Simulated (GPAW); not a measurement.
# Bands by layer and vacuum level of monolayer TiSeS, part 2 of 4

How far below the vacuum do the levels of monolayer TiSeS lie, and where along the normal do they sit?

GPAW 26.7.0; DFT, PBEsol, PAW datasets of GPAW, plane waves, scalar-relativistic.

So far: Starting point; The crystal that the slab is cut from.

## Step 3: Relaxing the atoms

Levels and vacuum steps follow bond lengths, so the atoms are relaxed first. A dipole correction cancels the field between unlike faces.

The cell differs from the one that the last finished run ended in (c 6.182 → 17.920 Å).

run.py reads:

```python
import json
import numpy as np
from ase import Atoms
from ase.parallel import paropen
from gpaw import GPAW, PW, FermiDirac, Mixer, MixerDif, setup_paths
from ase.constraints import FixAtoms
from ase.optimize import BFGS
from ase.filters import FrechetCellFilter

setup_paths.insert(0, '.')
atoms = Atoms(['Se', 'Ti', 'S'],
              cell=[[3.488268, 0.0, 0.0], [-1.744134, 3.020929, 0.0], [0.0, 0.0, 17.920309]],
              scaled_positions=[[0.666667, 0.333333, 0.58148], [0.333333, 0.666667, 0.492744], [0.0, 0.0, 0.41852]],
              pbc=(True, True, False))
params = dict(mode=PW(420),
              xc='PBEsol',
              kpts={'size': (12, 12, 1), 'gamma': True},
              occupations=FermiDirac(0.05),
              nbands=-8,
              maxiter=200,
              txt='gs.txt',
              mixer=Mixer(0.05, 8, 80),
              poissonsolver={'dipolelayer': 'xy'})
atoms.calc = calc = GPAW(**params)
opt = BFGS(FrechetCellFilter(atoms, mask=[1, 1, 0, 0, 0, 1]), trajectory='relax.traj', logfile='relax.log')
done = opt.run(fmax=0.03, steps=45)
atoms.get_potential_energy()
ef = calc.get_fermi_level()
nk, ns = len(calc.get_ibz_k_points()), calc.get_number_of_spins()
out = dict(free=atoms.get_potential_energy(force_consistent=True), ef=ef, nel=calc.get_number_of_electrons(), cell=atoms.cell[:], frac=atoms.get_scaled_positions(wrap=False),
           eig=[[calc.get_eigenvalues(k, s) for k in range(nk)] for s in range(ns)], forces=atoms.get_forces(apply_constraint=False), done=bool(done))
out['v'] = calc.get_electrostatic_potential().mean(axis=(0, 1))
with paropen('out.json', 'w') as f:
    json.dump(out, f, default=lambda a: a.tolist())
```

Run with:

```bash
> gpaw-setup -f PBEsol Se > setup.log
> gpaw-setup -f PBEsol Ti > setup.log
> gpaw-setup -f PBEsol S > setup.log
> OMP_NUM_THREADS=1 mpirun -n 4 gpaw python run.py > run.log
```

Numbers of over 12 decimals in the logs are rounded to 6 here.

The program printed:

```text
__  _  _
 | _ |_)|_||  |
 |__||  | ||/\| - 26.7.0

units:  Angstrom and eV
cores:  4
OpenMP: True

Versions:

Paths:

Git-hashes:

OMP_NUM_THREADS: 1

Environment variables:
  GPAW_CPUPY:          False
  GPAW_DEBUG:          False
  GPAW_MPI_BACKEND:    cgpaw
  GPAW_MPI_OPTIONS:    None
  GPAW_NO_C_EXTENSION: False
  GPAW_NO_GPU_MPI:     False
  GPAW_TRACE:          False
  GPAW_USE_GPUS:       False

Input parameters:
  mode=PW(ecut=420.0),
  kpts=MonkhorstPack(size=(12, 12, 1), gamma=True),
  maxiter=200,
  mixer=Pulay(name='pulay', nmaxold=8, beta=0.05, weight=80, sigma=0.015, g_ss=None),
  nbands=-8,
  occupations=Occupations(name='fermi-dirac', width=0.05, fixmagmom=False),
  poissonsolver=PoissonSolver(dipolelayer='xy'),
  xc=XC(name='PBEsol')

Diagonalizing LCAO Hamiltonian
Converting LCAO to pw mode

            Se
         Ti

       S

Atoms  # Å, Bohr magnetons
|   | symbol |         x |        y |         z |    initial magnetic moments |
|---|--------|-----------|----------|-----------|-----------------------------|
| 0 |     Se |  1.744136 | 1.006975 | 10.420301 | ( 0.0000,  0.0000,  0.0000) |
| 1 |     Ti | -0.000002 | 2.013954 |  8.830125 | ( 0.0000,  0.0000,  0.0000) |
| 2 |      S |  0.000000 | 0.000000 |  7.500008 | ( 0.0000,  0.0000,  0.0000) |

Unit cell  # Å
| periodic |         x |        y |         z |   lengths |     angles |
|----------|-----------|----------|-----------|-----------|------------|
|      yes |  3.488268 | 0.000000 |  0.000000 |  3.488268 |  90.000000 |
|      yes | -1.744134 | 3.020929 |  0.000000 |  3.488268 |  90.000000 |
|       no |  0.000000 | 0.000000 | 17.920309 | 17.920309 | 119.999998 |

Number of symmetries: 1
Symmetry operations  # r_c * U_cc + t_c -> r_c
|   | kind |            matrix            |
|---|------|------------------------------|
| 0 |  E   |  1, 0, 0,  0, 1, 0,  0, 0, 1 |

BZ-sampling:
  Number of BZ points: 144
  Number of IBZ points: 74

  Monkhorst-Pack size: [12, 12, 1]
  Monkhorst-Pack shift: [0.041667, 0.041667, 0.0]

K-points  # in reciprocal-cell coordinates
|     |                                coordinates |     weight |
|-----|--------------------------------------------|------------|
|   0 | ( -0.00000000,  -0.00000000,   0.00000000) | 0.00694444 |
|   1 | ( -0.00000000,   0.08333333,   0.00000000) | 0.01388889 |
|   2 | ( -0.00000000,   0.16666667,   0.00000000) | 0.01388889 |
|   3 | ( -0.00000000,   0.25000000,   0.00000000) | 0.01388889 |
|   4 | ( -0.00000000,   0.33333333,   0.00000000) | 0.01388889 |
|   5 | ( -0.00000000,   0.41666667,   0.00000000) | 0.01388889 |
|   6 | ( -0.00000000,   0.50000000,   0.00000000) | 0.00694444 |
|   7 | (  0.08333333,  -0.41666667,   0.00000000) | 0.01388889 |
|   8 | (  0.08333333,  -0.33333333,   0.00000000) | 0.01388889 |
|   9 | (  0.08333333,  -0.25000000,   0.00000000) | 0.01388889 |
| ... |                                            |            |
|  73 | (  0.50000000,   0.50000000,   0.00000000) | 0.00694444 |

Plane wave coefficients: 3710
Cutoff: 420.0 eV

Spin-components: 1 (collinear spins)
Bands:           20
Projectors:      16
Spin-degeneracy: 2
Datatype:        complex128

  Storage: CPU
  Wave functions: 87_355_520 bytes (21_838_880 per core)
  Projectors: 122_297_728 bytes (30_574_432 per core)

Parallelization:
  kpt:    4
  domain: 1
  band:   1

Density:
  Valence electrons: 24.0
  Components: 1
  Grid points: [18 18 90]
  Charge: 0.0  # |e|

Potential:
  Grid points: [18 18 90]

species:
  Se:
    name:    Selenium
    Z:       34.0
    valence: 6
    core:    28
    charge:  0.0  # [|e|]
    compensation charges:
      type: gauss
      rc: 0.27  # [Å]
      lmax: 2
    cutoffs:
      filter: 1.77  # [Å]
      core: 2.67  # [Å]
    projectors
    | kind |    occ | energy [eV] | rcut [Å] |
    |------|--------|-------------|----------|
    |   4s |  2.000 |     -17.281 |    0.847 |
    |   4p |  4.000 |      -6.511 |    1.005 |
    |    s |        |       9.930 |    0.847 |
    |    p |        |      20.700 |    1.005 |
    |    d |        |       0.000 |    0.847 |

    Using partial waves for Se as LCAO basis

  Ti:
    name:    Titanium
    Z:       22.0
    valence: 12
    core:    10
    charge:  0.0  # [|e|]
    compensation charges:
      type: gauss
      rc: 0.38  # [Å]
      lmax: 2
    cutoffs:
      filter: 2.23  # [Å]
      core: 1.02  # [Å]
    projectors
    | kind |    occ | energy [eV] | rcut [Å] |
    |------|--------|-------------|----------|
    |   3s |  2.000 |     -62.441 |    1.270 |
    |   4s |  2.000 |      -4.477 |    1.270 |
    |   3p |  6.000 |     -38.776 |    1.058 |
    |   4p |  0.000 |      -1.449 |    1.058 |
    |   3d |  2.000 |      -4.275 |    1.058 |
    |    d |        |      22.937 |    1.058 |

    Using partial waves for Ti as LCAO basis

  S:
    name:    Sulfur
    Z:       16.0
    valence: 6
    core:    10
    charge:  0.0  # [|e|]
    compensation charges:
      type: gauss
      rc: 0.24  # [Å]
      lmax: 2
    cutoffs:
      filter: 1.77  # [Å]
      core: 1.66  # [Å]
    projectors
    | kind |    occ | energy [eV] | rcut [Å] |
    |------|--------|-------------|----------|
    |   3s |  2.000 |     -17.192 |    0.974 |
    |   3p |  4.000 |      -6.978 |    0.979 |
    |    s |        |      10.020 |    0.974 |
    |    p |        |      20.234 |    0.979 |
    |    d |        |       0.000 |    0.900 |

    Using partial waves for S as LCAO basis

Reference energy: -100096.278583  # eV

eigensolver:
  PPCG
  Converge bands: occupied
  niter=2

density mixing:
  Pulay-Mixer
  Linear mixing parameters: 0.05
  Old densities: 8
  Fourier metric: weight=80, sigma=0.015

occupation numbers:
  Fermi-Dirac:
    width: 0.0500  # eV

<gpaw.new.pw.poisson.DipoleLayerPWPoissonSolver object at 0x4db3a3c99040>
xc functional:
  name: PBEsol with 2 nearest neighbor stencil

Initialization done in: 1.462 s

convergence criteria:
- Maximum [total energy] change in last 3 cyles: 0.0005 eV / valence electron
- Maximum integral of absolute [dens]ity change: 0.0001 electrons / valence electron
- Maximum integral of absolute [eigenst]ate change: 4e-08 eV^2 / valence electron
maximum number of iterations: 200

SCF iterations
|iter     |     time |      energy | eigst |  dens |
|---------|----------|-------------|-------|-------|
|iter:   1|       0s |  -19.595333 | +0.02 |       |
|iter:   2|       2s |  -19.407892 | -1.83 | -1.08 |
|iter:   3|       5s |  -19.070478 | -1.78 | -1.15 |
|iter:   4|       7s |  -19.039484 | -2.64 | -1.36 |
[...]
Workfunctions: 5.435, 5.511 eV (top, bottom)

Stress tensor  # eV/Ang^3
|         x |         y |         z |
|-----------|-----------|-----------|
[...]
Stress computation time: 1.566  # s

Forces  # eV/Ang
|        x |        y |       z |
|----------|----------|---------|
|  0.00000 | -0.00000 | 0.00978 |  # Se   0
| -0.00000 |  0.00000 | 0.01263 |  # Ti   1
|  0.00000 | -0.00000 | 0.03463 |  # S    2

Force computation time: 0.147  # s
Interpolating wave functions to new cell

            Se
         Ti

       S

Atoms  # Å, Bohr magnetons
|   | symbol |         x |         y |         z |    initial magnetic moments |
|---|--------|-----------|-----------|-----------|-----------------------------|
| 0 |     Se |  1.700655 |  0.981882 | 10.455584 | ( 0.0000,  0.0000,  0.0000) |
| 1 |     Ti | -0.000000 |  1.963742 |  8.825239 | ( 0.0000,  0.0000,  0.0000) |
| 2 |      S |  0.000000 | -0.000002 |  7.470395 | ( 0.0000,  0.0000,  0.0000) |

Unit cell  # Å
| periodic |         x |         y |         z |   lengths |     angles |
|----------|-----------|-----------|-----------|-----------|------------|
|      yes |  3.401312 | -0.000000 |  0.000000 |  3.401312 |  90.000000 |
|      yes | -1.700656 |  2.945622 |  0.000000 |  3.401311 |  90.000000 |
|       no |  0.000000 |  0.000000 | 17.920309 | 17.920309 | 120.000014 |

Number of symmetries: 1
Symmetry operations  # r_c * U_cc + t_c -> r_c
|   | kind |            matrix            |
|---|------|------------------------------|
| 0 |  E   |  1, 0, 0,  0, 1, 0,  0, 0, 1 |

BZ-sampling:
  Number of BZ points: 144
  Number of IBZ points: 74

  Monkhorst-Pack size: [12, 12, 1]
  Monkhorst-Pack shift: [0.041667, 0.041667, 0.0]

K-points  # in reciprocal-cell coordinates
|     |                                coordinates |     weight |
|-----|--------------------------------------------|------------|
[...]
|   3 | ( -0.00000000,   0.25000000,   0.00000000) | 0.01388889 |
|   4 | ( -0.00000000,   0.33333333,   0.00000000) | 0.01388889 |
|   5 | ( -0.00000000,   0.41666667,   0.00000000) | 0.01388889 |
|   6 | ( -0.00000000,   0.50000000,   0.00000000) | 0.00694444 |
|   7 | (  0.08333333,  -0.41666667,   0.00000000) | 0.01388889 |
|   8 | (  0.08333333,  -0.33333333,   0.00000000) | 0.01388889 |
|   9 | (  0.08333333,  -0.25000000,   0.00000000) | 0.01388889 |
| ... |                                            |            |
|  73 | (  0.50000000,   0.50000000,   0.00000000) | 0.00694444 |

Plane wave coefficients: 3535
Cutoff: 420.0 eV

Spin-components: 1 (collinear spins)
Bands:           20
Projectors:      16
Spin-degeneracy: 2
Datatype:        complex128

  Storage: CPU
  Wave functions: 83_235_200 bytes (20_808_800 per core)
  Projectors: 116_529_280 bytes (29_132_320 per core)

Parallelization:
  kpt:    4
  domain: 1
  band:   1

Density:
  Valence electrons: 24.0
  Components: 1
  Grid points: [18 18 90]
  Charge: 0.0  # |e|

Potential:
  Grid points: [18 18 90]

species:
  Se:
    name:    Selenium
    Z:       34.0
    valence: 6
    core:    28
    charge:  0.0  # [|e|]
    compensation charges:
      type: gauss
      rc: 0.27  # [Å]
      lmax: 2
    cutoffs:
      filter: 1.77  # [Å]
      core: 2.67  # [Å]
    projectors
    | kind |    occ | energy [eV] | rcut [Å] |
    |------|--------|-------------|----------|
    |   4s |  2.000 |     -17.281 |    0.847 |
    |   4p |  4.000 |      -6.511 |    1.005 |
    |    s |        |       9.930 |    0.847 |
    |    p |        |      20.700 |    1.005 |
    |    d |        |       0.000 |    0.847 |

    Using partial waves for Se as LCAO basis

  Ti:
    name:    Titanium
    Z:       22.0
    valence: 12
    core:    10
    charge:  0.0  # [|e|]
    compensation charges:
      type: gauss
      rc: 0.38  # [Å]
      lmax: 2
    cutoffs:
      filter: 2.23  # [Å]
      core: 1.02  # [Å]
    projectors
    | kind |    occ | energy [eV] | rcut [Å] |
    |------|--------|-------------|----------|
    |   3s |  2.000 |     -62.441 |    1.270 |
    |   4s |  2.000 |      -4.477 |    1.270 |
    |   3p |  6.000 |     -38.776 |    1.058 |
    |   4p |  0.000 |      -1.449 |    1.058 |
    |   3d |  2.000 |      -4.275 |    1.058 |
    |    d |        |      22.937 |    1.058 |

    Using partial waves for Ti as LCAO basis

  S:
    name:    Sulfur
    Z:       16.0
    valence: 6
    core:    10
    charge:  0.0  # [|e|]
    compensation charges:
      type: gauss
      rc: 0.24  # [Å]
      lmax: 2
    cutoffs:
      filter: 1.77  # [Å]
      core: 1.66  # [Å]
    projectors
    | kind |    occ | energy [eV] | rcut [Å] |
    |------|--------|-------------|----------|
    |   3s |  2.000 |     -17.192 |    0.974 |
    |   3p |  4.000 |      -6.978 |    0.979 |
    |    s |        |      10.020 |    0.974 |
    |    p |        |      20.234 |    0.979 |
    |    d |        |       0.000 |    0.900 |

    Using partial waves for S as LCAO basis

Reference energy: -100096.278583  # eV

eigensolver:
  PPCG
  Converge bands: occupied
  niter=2

density mixing:
  Pulay-Mixer
  Linear mixing parameters: 0.05
  Old densities: 8
  Fourier metric: weight=80, sigma=0.015

occupation numbers:
  Fermi-Dirac:
    width: 0.0500  # eV

<gpaw.new.pw.poisson.DipoleLayerPWPoissonSolver object at 0x4db3a3ba4c50>
xc functional:
  name: PBEsol with 2 nearest neighbor stencil

Initialization done in: 0.540 s

convergence criteria:
- Maximum [total energy] change in last 3 cyles: 0.0005 eV / valence electron
- Maximum integral of absolute [dens]ity change: 0.0001 electrons / valence electron
- Maximum integral of absolute [eigenst]ate change: 4e-08 eV^2 / valence electron
maximum number of iterations: 200

SCF iterations
|iter     |     time |      energy | eigst |  dens |
|---------|----------|-------------|-------|-------|
|iter:   1|     264s |  -18.990280 | -2.69 |       |
|iter:   2|     267s |  -18.988975 | -4.76 | -2.39 |
|iter:   3|     270s |  -18.987978c| -4.37 | -2.55 |
|iter:   4|     272s |  -18.987634c| -4.48 | -2.83 |
|iter:   5|     275s |  -18.987618c| -5.36 | -3.32 |
|iter:   6|     278s |  -18.987623c| -6.16 | -3.49 |
|iter:   7|     280s |  -18.987623c| -7.29 | -3.84 |
|iter:   8|     283s |  -18.987624c| -7.46c| -3.93 |
|iter:   9|     286s |  -18.987624c| -7.24 | -4.08c|
|iter:  10|     287s |  -18.987624c| -7.93c| -4.55c|

Converged in 10 steps
SCF loop duration: 24.900 s (2.490 s/step)
Energy contributions relative to reference atoms: (reference = -100096.278583)

Energy contributions:
  Kinetic:          22.586715
  Coulomb:         -24.107788
  Zero:              0.038364
  External:          0.000000
  Xc:              -17.500889
  Entropy:          -0.008053
  Spinorbit:         0.000000
  ----------------------------
  Free energy:     -18.991651
  Extrapolated:    -18.987624

dipole moment: (5.387823, 9.481535, 0.004107)  # |e|*Ang

Fermi level: -1.551
Eigenvalues  # (at kpt = [-0.000, -0.000, 0.000])
| band index |      eig [eV] | occ [0-2] |
|------------|---------------|-----------|
[...]
|        ... |               |           |
[...]
|         14 |        -0.546 |     0.000 |
|         15 |         2.223 |     0.000 |
|         16 |         2.223 |     0.000 |
|         17 |         3.297 |     0.000 |
|        ... |               |           |
|         19 |         4.287 |     0.000 |

No gap
No difference between direct/indirect transitions
vacuum-level: 3.920  # V
Workfunctions: 5.436, 5.508 eV (top, bottom)

Stress tensor  # eV/Ang^3
|        x |        y |        z |
|----------|----------|----------|
| 0.000040 | 0.000000 | 0.000000 |
| 0.000000 | 0.000040 | 0.000000 |
| 0.000000 | 0.000000 | 0.001288 |

Stress computation time: 1.579  # s

Forces  # eV/Ang
|        x |        y |        z |
|----------|----------|----------|
|  0.00000 | -0.00000 | -0.00185 |  # Se   0
| -0.00000 |  0.00000 |  0.00315 |  # Ti   1
|  0.00000 | -0.00000 |  0.00122 |  # S    2

Force computation time: 0.149  # s
```

Run time: 4.9 min. Hardware: 4 MPI ranks of Arm Neoverse V1, shared host; 20 min of CPU time.

The steps of the relaxation:

| step | energy less that of the first step (eV) | largest force (eV/Å) | volume (Å³) |
| --- | --- | --- | --- |
| 1 | 0.0000 | 0.1669 | 188.84 |
| 2 | -0.0058 | 0.1148 | 187.97 |
| 3 | -0.0170 | 0.2959 | 183.30 |
| 4 | -0.0182 | 0.2634 | 182.91 |
| 5 | -0.0218 | 0.0948 | 180.05 |
| 6 | -0.0215 | 0.0687 | 179.61 |
| 7 | -0.0212 | 0.0406 | 179.36 |
| 8 | -0.0212 | 0.0346 | 179.37 |
| 9 | -0.0216 | 0.0032 | 179.54 |

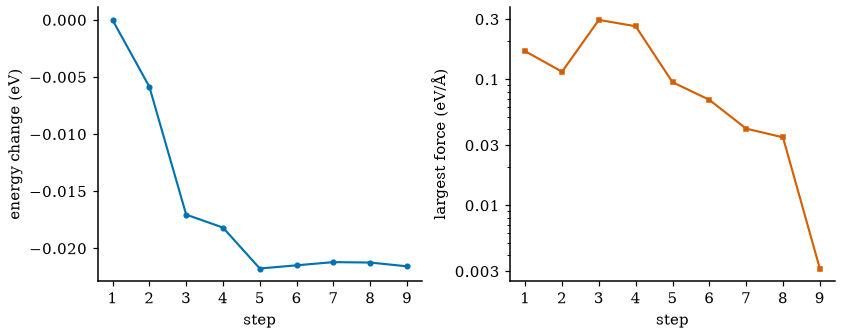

Energy and largest force along the relaxation.

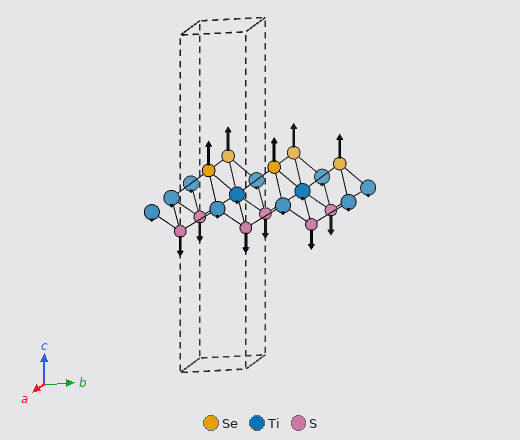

Displacements in the relaxation, exaggerated, measured against the changing cell; the longest in the cell stands for 0.04 Å. 1×2×1 cells are drawn. Some periodic images of atoms are drawn too.

```
cell as run  before  after  change
      a (Å)   3.488  3.401  -2.5 %
      b (Å)   3.488  3.401  -2.5 %
```

The atoms that moved most (Å, along periodic axes as changes of fractional coordinates times the final cell, across vacuum about the mean position):

```csv
atom,dx,dy,dz,length
Se1,0.000,0.000,0.035,0.035
S3,0.000,0.000,-0.030,0.030
```

Final coordinates:

```xyz
3
Lattice="3.4013 0.0000 0.0000 -1.7007 2.9456 0.0000 0.0000 0.0000 17.9203" Properties=species:S:1:pos:R:3
Se    1.7007    0.9819   10.4556
Ti    0.0000    1.9637    8.8252
S     0.0000    0.0000    7.4704
```

Numbers from this step:

- free energy: -18.99 eV
- Fermi energy: -1.551 eV
- work function, upper face: 5.436 eV
- work function, lower face: 5.508 eV

The relaxation ends with a reported largest force of 0.0032 eV/Å.

(Part 2 of 4 ends here.)

[Logs are printed without paths, hosts, clocks, repeated set-up lines and the standing remarks that a program may print on its own settings, such as how far it seeks lower states.]

[Hosts, paths, dates, database ids (printed as entryN), source tags and the programs' standing remarks are cut or masked in the printed files.]

[Maps of the electrostatic potential energy from the unnamed code leave out the sawtooth potential of an applied field or a dipole correction, so their vacuum need not be flat; work functions include it.]
